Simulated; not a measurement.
## RuS2 (Pa-3): relaxation for a chemical potential

Aim: the relaxed structure and energy per atom of RuS2 (Pa-3), a reference for formation energies.

Calculated with an electronic-structure code; plane-wave PAW DFT, PBEsol; relaxation of a reference phase for chemical potentials; PAW set soft_1.

## Step 1: The structure

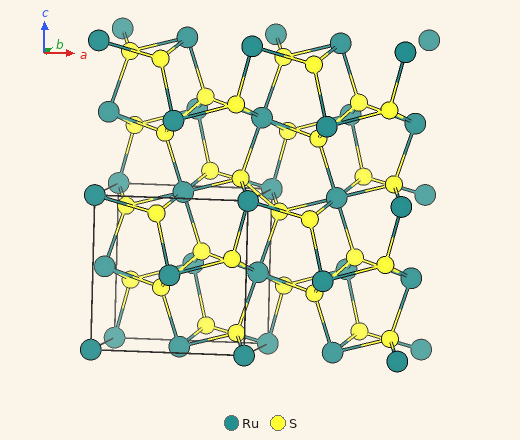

The cell as given, slightly off an axis (ruthenium teal, sulfur yellow). 2×1×2 cells are drawn. Bonds to atoms that aren't drawn are left out. Some periodic images of atoms are drawn too.

## Step 2: Reference phase

Cell and atoms are relaxed together, until forces and stress fall under their thresholds.

pbesol/input.yaml

```yaml
crystal:
  lattice:
    - [5.6306097, 0.0, 0.0]
    - [0.0, 5.6306097, 0.0]
    - [0.0, 0.0, 5.6306097]
  atoms:
    - { symbol: Ru, position: [0.0, 0.5, 0.5] }
    - { symbol: Ru, position: [0.5, 0.5, 0.0] }
    - { symbol: Ru, position: [0.5, 0.0, 0.5] }
    - { symbol: Ru, position: [0.0, 0.0, 0.0] }
    - { symbol: S, position: [0.38820417, 0.11179583, 0.88820417] }
    - { symbol: S, position: [0.11179583, 0.88820417, 0.38820417] }
    - { symbol: S, position: [0.88820417, 0.38820417, 0.11179583] }
    - { symbol: S, position: [0.61179583, 0.61179583, 0.61179583] }
    - { symbol: S, position: [0.38820417, 0.38820417, 0.38820417] }
    - { symbol: S, position: [0.11179583, 0.61179583, 0.88820417] }
    - { symbol: S, position: [0.88820417, 0.11179583, 0.61179583] }
    - { symbol: S, position: [0.61179583, 0.88820417, 0.11179583] }
basis:
  ecutwfc: 420
  xc_grid: 2
hamiltonian:
  xc: pbesol
  pseudopotentials: { kind: paw, paw: { folder: soft_1 }, xc_functional: pbe }
kpoints:
  mp_grid: { grid: [5, 5, 5] }
scf:
  occupations: { method: fermi_dirac, width: 0.01 }
  max_iter: 150
output:
  forces: true
  stress: true
relax:
  f_tol: 0.01
  max_steps: 60
  cell: {}
checkpoint:
  write: "../pbesol.run"
  compress: false
  write_wavefunctions: false
  write_every: 100000
```

On the command line:

```console
> dft run input.yaml --threads 4 --pin off --max-ram 6594MiB --backend cpu --events-out ev --progress --plain --runs-dir out
```

Numbers of over 12 decimals in the logs are rounded to 6 here.

Output:

```text
[... repeated set-up lines and file paths are left out, and long positions are rounded to six places ...]
Engine: dft, x86_64-unknown-linux-gnu
Pseudopotentials: kind: paw
Pseudopotential: Ru, paw, valence charge 16, recommended cutoff 420 eV (normal), soft_1/Ru.paw
Pseudopotential: S, paw, valence charge 6, recommended cutoff 420 eV (normal), soft_1/S.paw
Functional definition: PBEsol
  exchange = pbesol_x
  correlation = pbesol_c
Crystal: 12 atoms, lattice volume = 178.512 Å³
Basis set: ecut = 420 eV, 3431 PW (Γ), exchange–correlation on 80×80×80 points (8 copies of the dense FFT grid, shifted against one another)
Bands: 68, of which v1, the nominal top of the filled ones, is band 56 counted from 1 (55 counted from 0)
Symmetry: 24 space group operations
Space group: Pa-3 (ITA 205), of the structure as read, at distance tolerance 5.6e-5 Å
k-points: 11 of 125
Non-local potential: Ru, projectors of the file, l = 0: 3, l = 1: 2, l = 2: 2, l = 3: 1
Non-local potential: S, projectors of the file, l = 0: 2, l = 1: 2, l = 2: 1
PAW form: soft (Blöchl's): semilocal exchange-correlation on the pseudo side does not see the compensation charge
PAW frozen core: Ru, regenerated for the run's functional, and the local potential with it (the file was generated under x = pbe(κ = 0.804, μ = 0.219515), c = pbe(β = 0.066725))
PAW frozen core: S, regenerated for the run's functional, and the local potential with it (the file was generated under x = pbe(κ = 0.804, μ = 0.219515), c = pbe(β = 0.066725))
PAW one-centre angular grid: Ru, 590 points (default); XC on 64 Gauss nodes
PAW one-centre angular grid: S, 110 points (default); XC on 64 Gauss nodes
Initial density: superposition of atomic densities (chi_scale 0.1, normalization cell, long waves kept (reshape's long-wave potential 0.00 eV rms))
Initial wavefunctions: pseudopotential atomic-orbital guess
Functional: x = pbesol(κ = 0.804, μ = 0.123457), c = pbesol(β = 0.046)
SCF iter   1: F=—  HF=-30354.808725 eV  |F-HF|=—  |Δ(HF+E_count)|=         —  Δρ=6.89e-2  dr2=3.63e0  ethr=3.10e-3  ⟨swp⟩=8.4  Hψ=3573  notcnv=0
preconditioner: auto → Resta (q_TF=auto, 2.524 Å⁻¹)  ε∞=9.9  [insulator: Δε(μ)=0.863 eV  Ē_g=8.330 eV  σ=0.010 eV  W_gap=1.00  n_scr=56 (ndim 8)  ℏωp=24.9 eV  f_vac=0.000  D(μ)=0.00/eV (n_scr^D=0)  ε∞_Penn≈9.9]
SCF iter   2: F=—  HF=-30354.021576 eV  |F-HF|=—  |Δ(HF+E_count)|=   7.87e-1  Δρ=3.79e-2  dr2=1.21e0  ethr=3.10e-3  ⟨swp⟩=2.0  Hψ=946  notcnv=0  defer=50
SCF iter   3: F=—  HF=-30353.698558 eV  |F-HF|=—  |Δ(HF+E_count)|=   3.23e-1  Δρ=3.42e-3  dr2=2.09e-2  ethr=1.08e-3  ⟨swp⟩=2.9  Hψ=1298  notcnv=0  defer=50
SCF iter   4: F=—  HF=-30353.697546 eV  |F-HF|=—  |Δ(HF+E_count)|=   1.01e-3  Δρ=1.42e-3  dr2=2.82e-3  ethr=1.87e-5  ⟨swp⟩=2.7  Hψ=1417  notcnv=0  defer=50
SCF iter   5: F=—  HF=-30353.697152 eV  |F-HF|=—  |Δ(HF+E_count)|=   3.94e-4  Δρ=4.78e-4  dr2=5.06e-4  ethr=2.51e-6  ⟨swp⟩=2.0  Hψ=1357  notcnv=0  defer=50
SCF iter   6: F=—  HF=-30353.697096 eV  |F-HF|=—  |Δ(HF+E_count)|=   5.65e-5  Δρ=1.42e-4  dr2=3.92e-5  ethr=4.52e-7  ⟨swp⟩=2.1  Hψ=986  notcnv=0  defer=50
SCF iter   7: F=—  HF=-30353.697100 eV  |F-HF|=—  |Δ(HF+E_count)|=   4.13e-6  Δρ=3.91e-5  dr2=3.02e-6  ethr=3.50e-8  ⟨swp⟩=2.2  Hψ=1156  notcnv=0  defer=50
SCF iter   8: F=-30353.697099 eV  HF=-30353.697099 eV  |F-HF|=1.03e-9  |Δ(HF+E_count)|=   3.21e-7  Δρ=2.88e-6  dr2=1.20e-8  ethr=8.93e-11  ⟨swp⟩=4.5  Hψ=3689  notcnv=0
SCF 1 converged in 8 iterations: F = -30353.697099 eV  dr2 = 1.20e-8
  greatest PAW one-centre occupation: 1.000 electrons in one spin orbital (limit 2), on the Ru atom at site 2 (counted from 0), in its partial waves of l = 0
relax step   1: F+E_penalty+E_count = -30353.69709944 eV  Δ(F+E_penalty+E_count) = +0.000e0 eV  max|allowed force component| = 1.771e-1 eV/Å  Δτ_max = 0.0000 Å  P = -4.940 GPa  Ω = 178.512 Å³  (8 SCF iters, dr2 threshold 1.00e-7 eV, accepted)
[... the SCF cycles and remarks between the steps are left out from here to the last step ...]
relax step   2: F+E_penalty+E_count = -30353.79499777 eV  Δ(F+E_penalty+E_count) = -9.790e-2 eV  max|allowed force component| = 5.307e-2 eV/Å  Δτ_max = 0.0128 Å  P = +0.670 GPa  Ω = 173.227 Å³  energy of the carried Pulay correction = +3.940e-3 eV  (7 SCF iters, dr2 threshold 1.20e-6 eV, accepted)
relax step   3: F+E_penalty+E_count = -30353.79703579 eV  Δ(F+E_penalty+E_count) = -2.038e-3 eV  max|allowed force component| = 3.391e-2 eV/Å  Δτ_max = 0.0020 Å  P = +0.156 GPa  Ω = 173.677 Å³  energy of the carried Pulay correction = +3.600e-3 eV  (6 SCF iters, dr2 threshold 1.12e-6 eV, accepted)
relax step   4: F+E_penalty+E_count = -30353.79784321 eV  Δ(F+E_penalty+E_count) = -8.074e-4 eV  max|allowed force component| = 1.998e-3 eV/Å  Δτ_max = 0.0039 Å  P = +0.007 GPa  Ω = 173.820 Å³  energy of the carried Pulay correction = +3.492e-3 eV  (6 SCF iters, dr2 threshold 7.18e-8 eV, accepted)
Initial wavefunctions: pseudopotential atomic-orbital guess (no wavefunctions were taken with the density)
iter 1 solved again at ethr=1.64e-7 eV; its pass at ethr=3.10e-3 eV (dr2=1.84e-4 eV) is discarded
SCF iter   1: F=—  HF=-30353.794530 eV  |F-HF|=—  |Δ(HF+E_count)|=         —  Δρ=4.52e-5  dr2=3.83e-7  ethr=1.64e-7  ⟨swp⟩=4.0  Hψ=5951  notcnv=0
SCF iter   2: F=—  HF=-30353.794542 eV  |F-HF|=—  |Δ(HF+E_count)|=   1.23e-5  Δρ=2.37e-5  dr2=9.86e-8  ethr=3.42e-10  ⟨swp⟩=3.1  Hψ=1663  notcnv=0
SCF iter   3: F=—  HF=-30353.794543 eV  |F-HF|=—  |Δ(HF+E_count)|=   3.02e-7  Δρ=1.25e-6  dr2=1.01e-9  ethr=8.81e-11  ⟨swp⟩=2.9  Hψ=1354  notcnv=0
iter 4 did not close the SCF: its close was put off for the readings that it lacked (scf_convergence_deferred on its scf_iter line)
SCF iter   4: F=-30353.794543 eV  HF=-30353.794543 eV  |F-HF|=4.73e-11  |Δ(HF+E_count)|=  3.49e-10  Δρ=3.32e-7  dr2=4.18e-11  ethr=1.00e-12  ⟨swp⟩=2.5  Hψ=1361  notcnv=0
iter 5 did not close the SCF: its close was put off for the readings that it lacked (scf_convergence_deferred on its scf_iter line)
SCF iter   5: F=-30353.794543 eV  HF=-30353.794543 eV  |F-HF|=1.46e-11  |Δ(HF+E_count)|=  4.73e-11  Δρ=4.82e-8  dr2=2.26e-12  ethr=1.00e-12  ⟨swp⟩=1.0  Hψ=748  notcnv=0
iter 6 did not close the SCF: its close was put off for the readings that it lacked (scf_convergence_deferred on its scf_iter line)
SCF iter   6: F=-30353.794543 eV  HF=-30353.794543 eV  |F-HF|=7.28e-12  |Δ(HF+E_count)|=  1.46e-11  Δρ=9.67e-9  dr2=1.71e-13  ethr=1.00e-12  ⟨swp⟩=1.0  Hψ=748  notcnv=0
iter 7 did not close the SCF: its close was put off for the readings that it lacked (scf_convergence_deferred on its scf_iter line)
SCF iter   7: F=-30353.794543 eV  HF=-30353.794543 eV  |F-HF|=0.00e0  |Δ(HF+E_count)|=  7.28e-12  Δρ=5.73e-9  dr2=6.71e-14  ethr=1.00e-12  ⟨swp⟩=1.0  Hψ=748  notcnv=0
SCF iter   8: F=-30353.794543 eV  HF=-30353.794543 eV  |F-HF|=3.64e-12  |Δ(HF+E_count)|=  3.64e-12  Δρ=2.38e-9  dr2=1.24e-14  ethr=1.00e-12  ⟨swp⟩=2.0  Hψ=1901  notcnv=0
SCF 5 converged in 8 iterations: F = -30353.794543 eV  dr2 = 1.24e-14
relax step   5: F+E_penalty+E_count = -30353.79454258 eV  Δ(F+E_penalty+E_count) = +3.301e-3 eV  max|allowed force component| = 2.049e-3 eV/Å  Δτ_max = 0.0000 Å  P = +0.002 GPa  Ω = 173.820 Å³  stress off target by 1.85e-3 GPa  SCF on the basis re-selected at this cell (its energy is not comparable with the rows above)  (8 SCF iters)
basis re-selected at this cell: Δ(F+E_penalty+E_count) = +3.301e-3 eV, ΔP = -0.005 GPa vs the last step (what re-selecting the basis moved, of the pressure what is left beyond the Pulay correction that the steps carried, after the strain that the cell walked [...]
SCF converged after 8 iterations
Free energy (F): -30353.794543 eV
Harris-Foulkes:  -30353.794543 eV  (|F-HF|=3.64e-12)
Internal energy: -30353.794543 eV  (E = F + TS)
E sigma→0 (E₀):  -30353.794543 eV
Fermi energy:    13.793451 eV
--- Per-component energies (eV) ---
  E_band       = -479.693593
  E_kinetic    = 2713.109599
  E_local      = -8161.309286  (includes V_loc(G=0)·N_el)
  E_nonlocal   = 1937.260689
  E_hartree    = 2897.677811
  E_xc         = -1390.110478
  E_vxc        = -1532.129305  (∫ρ·V_xc dr)
  E_paw        = -18502.725582  (= ΣΔE_a)
  E_vpaw       = -1231.983383  (= ΣTr[D̂ρ^β])
  E_aug_tail   = 0.002475  (compensation charges beyond the density's cutoff)
  E_ewald      = -9849.208552
  E_core_change = 1.508782  (= ΣΔE_core)
  E_smearing   = -0.000000  (= −TS)
  E_closure    = -0.000000  (closes the sum)
  Σ components = -30353.794543   (vs F -30353.794543, Δ=0.00e0)
--- Forces (eV/Å), atoms counted from 1 ---
  atom   1  Ru     0.00000000    -0.00000000    -0.00000000
  atom   2  Ru    -0.00000000     0.00000000    -0.00000000
  atom   3  Ru    -0.00000000    -0.00000000    -0.00000000
  atom   4  Ru    -0.00000000    -0.00000000    -0.00000000
  atom   5  S      0.00204858    -0.00204858     0.00204858
  atom   6  S     -0.00204858     0.00204858     0.00204858
  atom   7  S      0.00204858     0.00204858    -0.00204858
  atom   8  S     -0.00204858    -0.00204858    -0.00204858
  atom   9  S      0.00204858     0.00204858     0.00204858
  atom  10  S     -0.00204858    -0.00204858     0.00204858
  atom  11  S      0.00204858    -0.00204858    -0.00204858
  atom  12  S     -0.00204858     0.00204858    -0.00204858
  max |Σ_I F_I| component: 9.54e-18 eV/Å
--- Stress (GPa, compression-positive) ---
        0.001853      -0.000000      -0.000000
       -0.000000       0.001853       0.000000
       -0.000000       0.000000       0.001853
  P = ⅓ Tr σ = 0.0019 GPa (0.019 kbar)
--- Relaxed structure (4 steps of the walk, 4 accepted, 1 SCFs on fresh bases) ---
  F+E_penalty+E_count = -30353.79454258 eV   max|allowed force component| = 2.049e-3 eV/Å   (the final SCF, on the basis selected at the relaxed cell)
  cell:  # Å, volume = 173.8202 Å³
    - [5.580846, 0, 0]
    - [0, 5.580846, 0]
    - [0, 0.0, 5.580846]
  atoms:
    - { symbol: Ru, position: [0, 0.5, 0.5] }
    - { symbol: Ru, position: [0.5, 0.5, 0] }
    - { symbol: Ru, position: [0.5, 0, 0.5] }
    - { symbol: Ru, position: [0, 0, 0] }
    - { symbol: S, position: [0.386280, 0.113720, 0.886280] }
    - { symbol: S, position: [0.113720, 0.886280, 0.386280] }
    - { symbol: S, position: [0.886280, 0.386280, 0.113720] }
    - { symbol: S, position: [0.613720, 0.613720, 0.613720] }
    - { symbol: S, position: [0.386280, 0.386280, 0.386280] }
    - { symbol: S, position: [0.113720, 0.613720, 0.886280] }
    - { symbol: S, position: [0.886280, 0.113720, 0.613720] }
    - { symbol: S, position: [0.613720, 0.886280, 0.113720] }
```

Wall time 6.5 s (4 threads of Intel Xeon 6975P-C (Granite Rapids), shared host); peak memory 0.61 GiB; 23 s of CPU time.

The steps of the relaxation:

| step | energy less that of the first step (eV) | largest force component (eV/Å) | pressure (GPa) | volume (Å³) |
| --- | --- | --- | --- | --- |
| 1 | 0.0000 | 0.1771 | -4.94 | 178.51 |
| 2 | -0.0979 | 0.0531 | 0.67 | 173.23 |
| 3 | -0.0999 | 0.0339 | 0.16 | 173.68 |
| 4 | -0.1007 | 0.0020 | 0.01 | 173.82 |
| 5* | -0.0974 | 0.0020 | 0.00 | 173.82 |

Relaxation steps marked * repeat the geometry before them on a plane-wave basis chosen anew for their cell, so energy and pressure can jump there.

The run keeps the 24 symmetry operations that it works with, so distortions that break them were not tested.

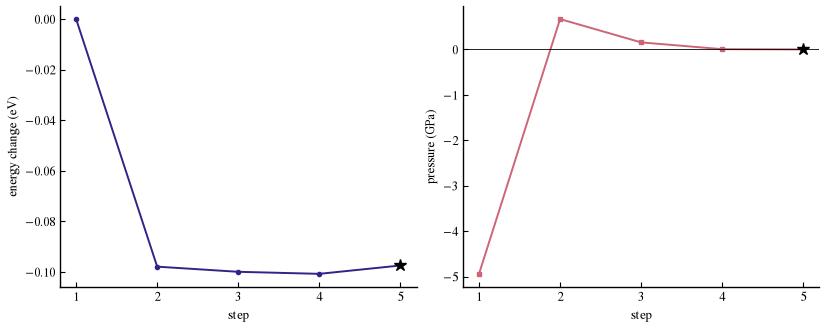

Energy and pressure along the relaxation. Stars mark steps on a basis chosen anew.

| conventional cell, symmetrised | before | after | change |
| --- | --- | --- | --- |
| a (Å) | 5.631 | 5.581 | -0.9 % |
| b (Å) | 5.631 | 5.581 | -0.9 % |
| c (Å) | 5.631 | 5.581 | -0.9 % |
| volume (Å³/atom) | 14.88 | 14.49 | -2.6 % |

The atoms that moved most (Å, as changes of fractional coordinates times the final cell):

| atom | dx | dy | dz | length |
| --- | --- | --- | --- | --- |
| S8 | 0.011 | 0.011 | 0.011 | 0.019 |
| S9 | -0.011 | -0.011 | -0.011 | 0.019 |
| S5 | -0.011 | 0.011 | -0.011 | 0.019 |
| S7 | -0.011 | -0.011 | 0.011 | 0.019 |
| S12 | 0.011 | -0.011 | 0.011 | 0.019 |
| S11 | -0.011 | 0.011 | 0.011 | 0.019 |
| S10 | 0.011 | 0.011 | -0.011 | 0.019 |
| S6 | 0.011 | -0.011 | -0.011 | 0.019 |

Final coordinates:

```xyz
12
Lattice="5.5808 0.0000 0.0000 0.0000 5.5808 0.0000 0.0000 0.0000 5.5808" Properties=species:S:1:pos:R:3 pbc="T T T"
Ru    0.0000    2.7904    2.7904
Ru    2.7904    2.7904    0.0000
Ru    2.7904    0.0000    2.7904
Ru    0.0000    0.0000    0.0000
S     2.1558    0.6347    4.9462
S     0.6347    4.9462    2.1558
S     4.9462    2.1558    0.6347
S     3.4251    3.4251    3.4251
S     2.1558    2.1558    2.1558
S     0.6347    3.4251    4.9462
S     4.9462    0.6347    3.4251
S     3.4251    4.9462    0.6347
```

This step gave:

```
energy per atom on the program's zero : -2529.4829 eV
```

The relaxation ends with a largest force component of 0.0020 eV/Å and a pressure of 0.00 GPa.

## Step 3: Summary of results

```
formation energy from Ru (hcp) and S (Pnnm) : -0.714 eV/atom
volume per atom, start and end              : 14.88 and 14.49 Å³
cell vectors at the end, lengths            : 5.581, 5.581, 5.581 Å
```

In words: The cell shrank by 2.6 % in volume. From the first step to the last the energy fell by 0.097 eV, across changes of basis, and the largest move was 0.019 Å (S8 and 7 other atoms alike). The energy per atom is on the program's own zero and has a meaning only in differences between runs alike.

[Logs are printed without paths, hosts, clocks, repeated set-up lines and the standing remarks that a program may print on its own settings, such as how far it seeks lower states.]

[Elemental Th, Pa, Ac and Ra were run at their measured lattice, without relaxation.]

[Hosts, paths, dates, database ids (printed as entryN), source tags and the programs' standing remarks are cut or masked in the printed files.]
